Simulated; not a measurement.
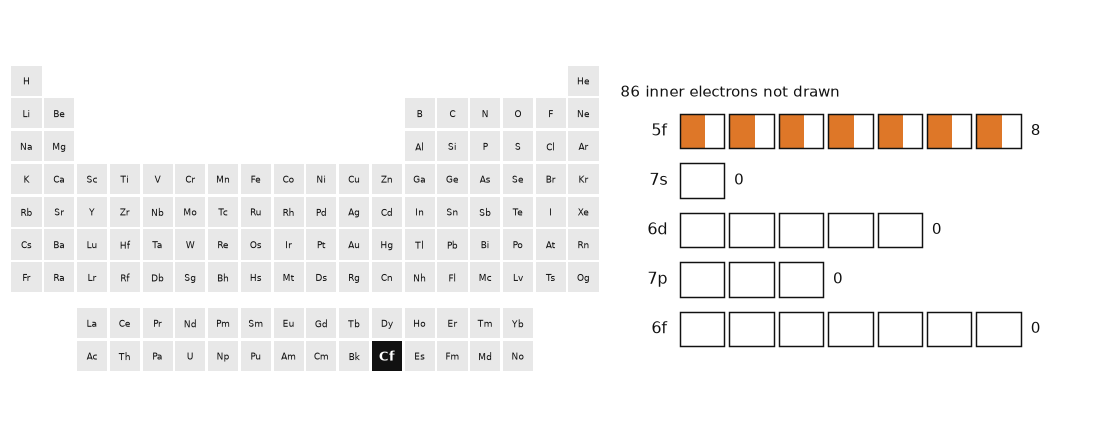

Figure 1. Left, the place of californium in the periodic table; right, the outer shells as the input fills them: a box for each of the 2l + 1 orbitals, shaded by the share of the shell that is filled, with the electron count at the right.

## Atomic calculation for Cf⁴⁺

- system: Cf⁴⁺ (Z = 98, 94 electrons) in the configuration [Rn] 5f8.
- method: non-relativistic Kohn-Sham, exchange-only LDA, spin-unpolarised, spherical densities, point nucleus (the in-house radial solver)

Input:
```
Z 98
configuration [Rn] 5f8 7s0 6d0 7p0 6f0
relativity non-relativistic
functional lda,
spin unpolarised
nucleus point
```

Energies in input and log are in hartree, lengths in bohr.

Hardware: 1 CPU thread, shared host.

The program's output:
```
1s      1   2.0000       -4208.75894241
2s      1   2.0000        -740.79131731
2p      1   6.0000        -718.49431203
3s      1   2.0000        -191.73158123
3p      1   6.0000        -180.63386028
3d      1  10.0000        -159.83060480
4s      1   2.0000         -51.06497813
4p      1   6.0000         -45.82300685
4d      1  10.0000         -35.99764215
4f      1  14.0000         -22.27945739
5s      1   2.0000         -12.38332402
5p      1   6.0000         -10.26235427
5d      1  10.0000          -6.49888571
5f      1   8.0000          -2.06139057
6s      1   2.0000          -2.85132152
6p      1   6.0000          -2.22569539
7s      1   0.0000          -1.03086987
6d      1   0.0000          -1.29078363
7p      1   0.0000          -0.84991259
6f      1   0.0000          -0.57726689
Etot -29797.37061051051
Ekin 29797.370606235447
Encl -70573.84530604079
Eh 11439.294135632217
Exc -460.190046337381
err 3.9985188950557814e-09
it 15
```

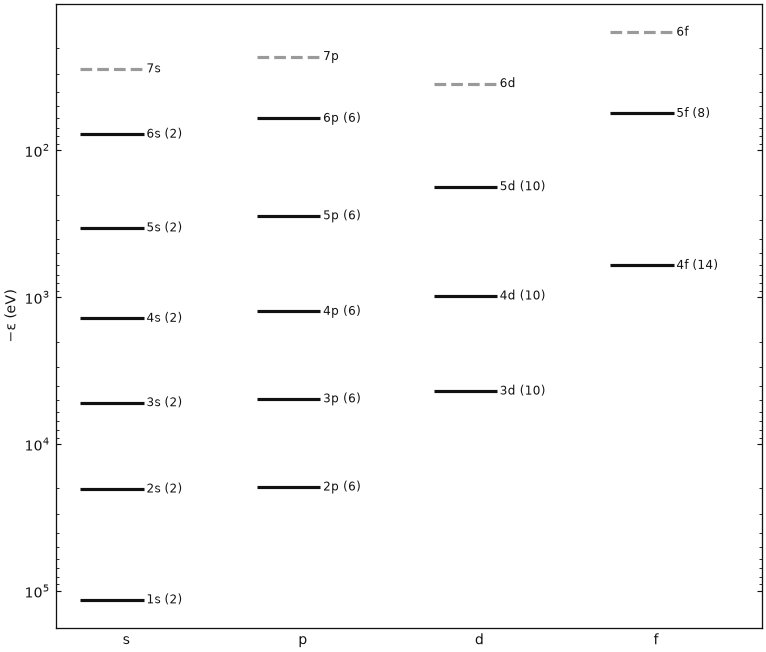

Figure 2. The occupied levels and a few empty ones, on a logarithmic scale of binding energy, are drawn by angular momentum (occupations in brackets, empty levels dashed). The highest occupied level is 5f at −56.1 eV. The highest 3 occupied levels, from the top down, are 5f (−56.1 eV), 6p (−60.6 eV), 6s (−77.6 eV). The lowest empty level drawn is 6d at −35.1 eV.

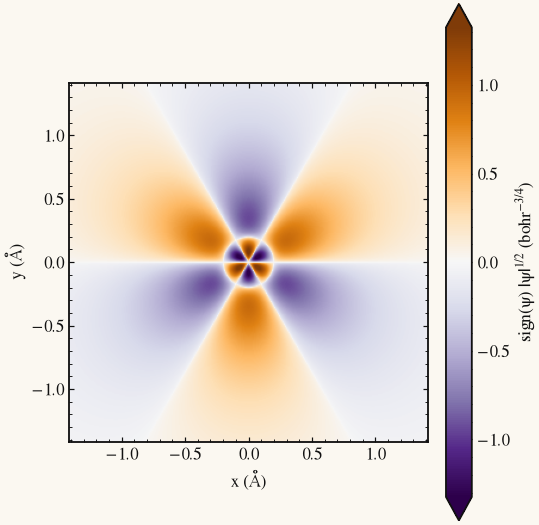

Figure 3. The 5f(y(3x²−y²)) orbital. The radial function comes from the spherical calculation and is multiplied by a real spherical harmonic; the overall sign is chosen so that the largest lobe of P(r) is positive. In the xy plane through the nucleus, the colour gives the signed square root of ψ. (1 bohr = 0.529 Å.) It has three nodal planes that hold the z axis and 1 radial node, at r = 0.377 bohr. The outermost maximum of P² lies at 0.823 bohr, ⟨r⟩ = 1.01 bohr, 90 % of the charge lies within 1.57 bohr, and the eigenvalue is −56.1 eV, with 8 electrons in the shell.

Summary:

- outcome: converged
- total energy: −29797.3706 hartree
- kinetic energy: 29797.3706 hartree
- electron–nucleus energy: −70573.8453 hartree
- Hartree energy: 11439.2941 hartree
- exchange–correlation energy: −460.190046 hartree
- radius at density 0.001 e/bohr³: 3.31 bohr
- SCF iterations: 15

Remarks:

Relativity is left out, which matters for an atom this heavy.

Cost: the run behind this took 0.2 s (wall time) on one thread (processor not recorded).
